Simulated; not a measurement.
Run report: Ga2O3, field-gradient calculation

The run: field-gradient calculation of Ga2O3 (10 atoms in the cell). Method and program: DFT PBE, scalar-relativistic, plane waves, PAW, no spin polarisation.

The structure derives from an entry of the Crystallography Open Database.

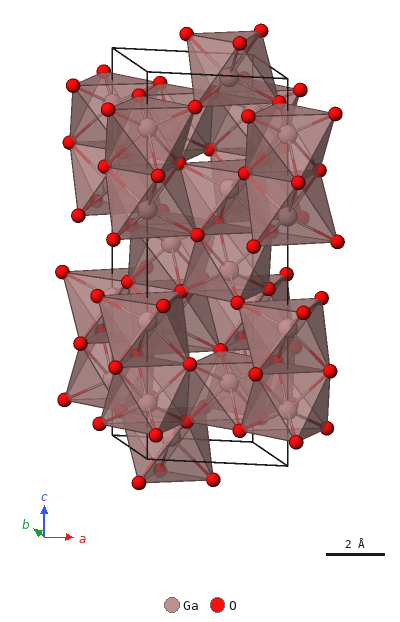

Fig. 1: The structure as given in the input (polyhedral view of the cell 3 times as large as that of the calculation, set on its symmetry axes, seen slightly off an axis; polyhedra are completed across the faces of the cell).

**Input**
```yaml
crystal:
  lattice:
    - [2.5288446445, 1.4600291362, 4.541258175]
    - [-2.5288446445, 1.4600291362, 4.541258175]
    - [0.0, -2.9200582725, 4.541258175]
  atoms:
    - { symbol: Ga, position: [0.3558402752, 0.3558402752, 0.3558402752] }
    - { symbol: Ga, position: [0.1441597248, 0.1441597248, 0.1441597248] }
    - { symbol: Ga, position: [0.6441597248, 0.6441597248, 0.6441597248] }
    - { symbol: Ga, position: [0.8558402752, 0.8558402752, 0.8558402752] }
    - { symbol: O, position: [0.5531354467, 0.9468645533, 0.25] }
    - { symbol: O, position: [0.25, 0.5531354467, 0.9468645533] }
    - { symbol: O, position: [0.9468645533, 0.25, 0.5531354467] }
    - { symbol: O, position: [0.4468645533, 0.0531354467, 0.75] }
    - { symbol: O, position: [0.75, 0.4468645533, 0.0531354467] }
    - { symbol: O, position: [0.0531354467, 0.75, 0.4468645533] }
basis:
  ecutwfc: 420
kpoints:
  mp_grid: { grid: [9, 9, 9] }
hamiltonian:
  xc: pbe
scf:
  occupations: { method: fixed }
output:
  forces: true
  stress: true
  eigenvalues: true
  efg: {}
checkpoint:
  read: start.run
  write: ck
  compress: false
  write_wavefunctions: false
  write_every: 100000
```

Machine: 4 threads of Arm Neoverse V1, 24 GiB of memory available, shared host.

Launched with:
```bash
dft run input.yaml --threads 4 --pin off --max-ram 10240MiB --backend cpu --events-out ev --progress --plain --runs-dir out
```

**What the program printed**
```
Engine: dft, aarch64-unknown-linux-gnu
Pseudopotentials: kind: paw
Pseudopotential: Ga, paw, valence charge 13, recommended cutoff 420 eV (normal), Ga.paw
Pseudopotential: O, paw, valence charge 6, recommended cutoff 420 eV (normal), O.paw
Functional definition: PBE
  parameter kappa = 0.804
  parameter beta = 0.06672455060314922
  exchange = pbe_x(kappa = kappa, mu = beta*pi^2/3)
  correlation = pbe_c(beta = beta)
Crystal: 10 atoms, lattice volume = 100.603 Å³
Basis set: ecut = 420 eV, 1929 PW (Γ), exchange–correlation on 80×80×80 points (8 copies of the dense FFT grid, shifted against one another)
Bands: 54, of which v1, the nominal top of the filled ones, is band 44 counted from 1 (43 counted from 0)
Symmetry: 12 space group operations
Space group: R-3c (ITA 167), of the structure as read, at distance tolerance 4.7e-5 Å
k-points: 85 of 729
Non-local potential: Ga, projectors of the file, l = 0: 2, l = 1: 2, l = 2: 3, l = 3: 1
Non-local potential: O, projectors of the file, l = 0: 2, l = 1: 2, l = 2: 1
PAW form: soft (Blöchl's): semilocal exchange-correlation on the pseudo side does not see the compensation charge
PAW one-centre angular grid: Ga, 590 points (default); XC on 64 Gauss nodes
PAW one-centre angular grid: O, 110 points (default); XC on 64 Gauss nodes
Initial density: read from a saved state, or passed on in memory by an earlier SCF of this step, an earlier step, the calling program or the single point that the run made first
Initial wavefunctions: pseudopotential atomic-orbital guess
Functional: x = pbe(κ = 0.804, μ = 0.2195149727645171), c = pbe(β = 0.06672455060314922)
iter 1 solved again at ethr=1.46e-8 eV; its pass at ethr=3.10e-3 eV (dr2=1.28e-5 eV) is discarded
SCF iter   1: F=—  HF=-18539.814257 eV  |F-HF|=—  |Δ(HF+E_count)|=         —  Δρ=2.22e-7  dr2=6.11e-11  ethr=1.46e-8  ⟨swp⟩=4.0  Hψ=27163  notcnv=0  defer=679
eigensolver tolerance schedule: the retry pair's looser diagonalisation over-reported the residual by 209858.01 of it (diagonalisation noise at 70.66 of the residual, at the tolerance the schedule requests for it); recorded, not acted on — ethr = c·dr2/N_el stays at c = 1.0e-1
preconditioner: auto → Resta (q_TF=auto, 2.668 Å⁻¹)  ε∞=4.8  [insulator: Δε(μ)=2.414 eV  Ē_g=17.824 eV  n_scr=26 (ndim 8)  ℏωp=34.7 eV  f_vac=0.018  ε∞_Penn≈4.8]
SCF iter   2: F=-18539.814257 eV  HF=-18539.814257 eV  |F-HF|=1.09e-11  |Δ(HF+E_count)|=   1.57e-8  Δρ=8.97e-8  dr2=6.78e-12  ethr=1.00e-12  ⟨swp⟩=11.1  Hψ=21763  notcnv=0
SCF 1 converged in 2 iterations: F = -18539.814257 eV  dr2 = 6.78e-12
  greatest PAW one-centre occupation: 0.998 electrons in one spin orbital (limit 2), on the Ga atom at site 2 (counted from 0), in its partial waves of l = 2
SCF converged after 2 iterations
Free energy (F): -18539.814257 eV
Harris-Foulkes:  -18539.814257 eV  (|F-HF|=1.09e-11)
Internal energy: -18539.814257 eV  (E = F + TS)
E sigma→0 (E₀):  -18539.814257 eV
Fermi energy:    8.581098 eV
--- Per-component energies (eV) ---
  E_band       = -38.970695
  E_kinetic    = 1517.054139
  E_local      = -8664.063684  (includes V_loc(G=0)·N_el)
  E_nonlocal   = 2022.685602
  E_hartree    = 3902.424242
  E_xc         = -711.181805
  E_vxc        = -788.842773  (∫ρ·V_xc dr)
  E_paw        = -8946.010912  (= ΣΔE_a)
  E_vpaw       = -1930.666538  (= ΣTr[D̂ρ^β])
  E_aug_tail   = 0.014257  (compensation charges beyond the density's cutoff)
  E_ewald      = -7660.736097
  E_smearing   = -0.000000  (= −TS)
  E_closure    = -0.000000  (closes the sum)
  Σ components = -18539.814257   (vs F -18539.814257, Δ=0.00e0)
--- Forces (eV/Å), atoms counted from 1 ---
  atom   1  Ga     0.00000000    -0.00000000     0.00005769
  atom   2  Ga     0.00000000     0.00000000    -0.00005769
  atom   3  Ga    -0.00000000     0.00000000    -0.00005769
  atom   4  Ga    -0.00000000    -0.00000000     0.00005769
  atom   5  O     -0.00043811     0.00000000    -0.00000000
  atom   6  O      0.00021905    -0.00037941    -0.00000000
  atom   7  O      0.00021905     0.00037941     0.00000000
  atom   8  O      0.00043811     0.00000000    -0.00000000
  atom   9  O     -0.00021905     0.00037941     0.00000000
  atom  10  O     -0.00021905    -0.00037941    -0.00000000
  max |Σ_I F_I| component: 2.78e-17 eV/Å
--- Stress (GPa, compression-positive) ---
        0.001423       0.000000       0.000000
        0.000000       0.001423       0.000000
       -0.000000       0.000000      -0.008614
  P = ⅓ Tr σ = -0.0019 GPa (-0.019 kbar)
--- PAW observables at the nuclei: V_zz in 10²¹ V/m², potentials from the cell's mean, atoms counted from 1 ---
  atom   1  Ga V_zz =    +2.527568   η = 0.0000   by run symmetry: allowed
            electrostatic potential = -4133.973227 V   contact ρ = none
  atom   2  Ga V_zz =    +2.527568   η = 0.0000   by run symmetry: allowed
            electrostatic potential = -4133.973227 V   contact ρ = none
  atom   3  Ga V_zz =    +2.527568   η = 0.0000   by run symmetry: allowed
            electrostatic potential = -4133.973227 V   contact ρ = none
  atom   4  Ga V_zz =    +2.527568   η = 0.0000   by run symmetry: allowed
            electrostatic potential = -4133.973227 V   contact ρ = none
  atom   5  O  V_zz =    -5.422362   η = 0.6108   by run symmetry: allowed
            electrostatic potential = -625.922468 V   contact ρ = none
  atom   6  O  V_zz =    -5.422362   η = 0.6108   by run symmetry: allowed
            electrostatic potential = -625.922468 V   contact ρ = none
  atom   7  O  V_zz =    -5.422362   η = 0.6108   by run symmetry: allowed
            electrostatic potential = -625.922468 V   contact ρ = none
  atom   8  O  V_zz =    -5.422362   η = 0.6108   by run symmetry: allowed
            electrostatic potential = -625.922468 V   contact ρ = none
  atom   9  O  V_zz =    -5.422362   η = 0.6108   by run symmetry: allowed
            electrostatic potential = -625.922468 V   contact ρ = none
  atom  10  O  V_zz =    -5.422362   η = 0.6108   by run symmetry: allowed
            electrostatic potential = -625.922468 V   contact ρ = none
--- Band table (eV; the first three rows and the last of 85) ---
  k-point 0: bands = ["-10.0749", "-8.2356", "-8.2356", "-8.2004", "-8.1852", "-8.1852", "-4.1458", "-4.1458", "-4.0664", "-4.0664", "-4.0052", "-3.9703", "-3.9322", "-3.9322", "-3.9023", "-3.9023", "-3.8593", "-3.8593", "-3.7905", "-3.7902", "-3.7902", "-3.7892", "-3.5621", "-3.5621", "-3.0065", "-3.0065", "1.5889", "2.2716", "3.5547", "3.5547", "4.5426", "4.7386", "5.1715", "5.1715", "5.4731", "7.6002", "7.6002", "8.0828", "8.0828", "8.2780", "8.2780", "8.2851", "8.3630", "8.3630", "10.9955", "14.9126", "15.1659", "17.1116", "18.4495", "18.4565", "18.4565", "19.3033", "19.4990", "19.4990"]
  k-point 1: bands = ["-10.0222", "-8.2783", "-8.2374", "-8.2370", "-8.1910", "-8.1718", "-4.1392", "-4.1384", "-4.0650", "-4.0625", "-4.0052", "-3.9727", "-3.9295", "-3.9287", "-3.9066", "-3.9031", "-3.8653", "-3.8611", "-3.7971", "-3.7921", "-3.7893", "-3.7638", "-3.5766", "-3.5611", "-3.0550", "-3.0206", "1.6588", "2.2433", "3.3407", "3.7887", "4.3291", "5.0231", "5.0713", "5.4947", "5.7933", "7.2229", "7.5721", "7.8814", "8.0247", "8.0750", "8.1232", "8.2322", "8.4173", "8.4707", "11.4364", "14.8652", "15.3287", "16.9474", "17.8131", "18.4413", "18.9834", "19.0449", "19.7004", "19.9420"]
  k-point 2: bands = ["-9.8688", "-8.4427", "-8.2561", "-8.2455", "-8.2020", "-8.1765", "-4.1224", "-4.1179", "-4.0578", "-4.0563", "-4.0044", "-3.9743", "-3.9265", "-3.9242", "-3.9150", "-3.9126", "-3.8719", "-3.8638", "-3.8131", "-3.7953", "-3.7874", "-3.6948", "-3.6167", "-3.5540", "-3.1725", "-3.0691", "1.8585", "2.2636", "2.9710", "4.1585", "4.3047", "5.0334", "5.6202", "6.0337", "6.3024", "6.4739", "7.3054", "7.3413", "7.7353", "7.9824", "8.0316", "8.0878", "8.4192", "8.5515", "12.3474", "14.7710", "15.5689", "16.5327", "17.3700", "18.0888", "19.1909", "19.5226", "20.1140", "20.1264"]
  k-point 84: bands = ["-9.2713", "-9.1704", "-8.2603", "-8.2308", "-8.2195", "-8.1952", "-4.0892", "-4.0811", "-4.0613", "-4.0525", "-4.0520", "-4.0422", "-3.9524", "-3.9482", "-3.9453", "-3.9360", "-3.8148", "-3.8130", "-3.8053", "-3.7944", "-3.7393", "-3.7320", "-3.5307", "-3.5083", "-3.2416", "-3.2078", "2.5811", "2.6336", "3.9964", "4.1867", "4.6406", "5.0219", "5.0560", "5.1918", "6.1964", "6.2794", "6.8531", "6.9832", "7.4220", "7.5692", "8.1423", "8.1503", "8.2682", "8.2830", "14.1253", "14.3215", "15.9890", "16.1734", "17.6426", "17.7918", "19.2303", "19.3348", "20.3270", "20.4258"]
```

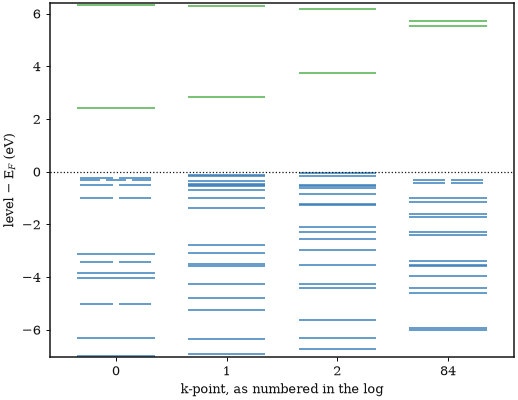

Fig. 2: Kohn–Sham levels near the Fermi level (dotted) at the few k-points that the log prints; levels within 0.02 eV of each other stand side by side. Among these points the highest filled and lowest empty levels are 2.44 eV apart; the gap on the full mesh, 2.41 eV, has an edge at a point that isn't printed.

**Results in brief**

```json
{"quantity": "outcome", "value": "converged"}
{"quantity": "space group (tolerance 0.01 Å)", "value": "R-3c (167)"}
{"quantity": "electrons treated", "value": "88"}
{"quantity": "free energy", "value": "−18539.8143 eV"}
{"quantity": "Fermi energy", "value": "8.581 eV"}
{"quantity": "gap on the k-point mesh", "value": "2.41 eV"}
{"quantity": "pressure", "value": "0.00 GPa"}
{"quantity": "field gradient V_zz (10²¹ V/m²)", "value": "Ga 2.53, Ga 2.53, Ga 2.53, Ga 2.53, O −5.42, O −5.42, O −5.42, O −5.42 (the first 8 of 10 sites)"}
{"quantity": "largest force (length of the vector)", "value": "under 0.001 eV/Å"}
{"quantity": "wall time", "value": "6.5 s (CPU time 24 s)"}
{"quantity": "peak memory", "value": "0.66 GiB"}
```
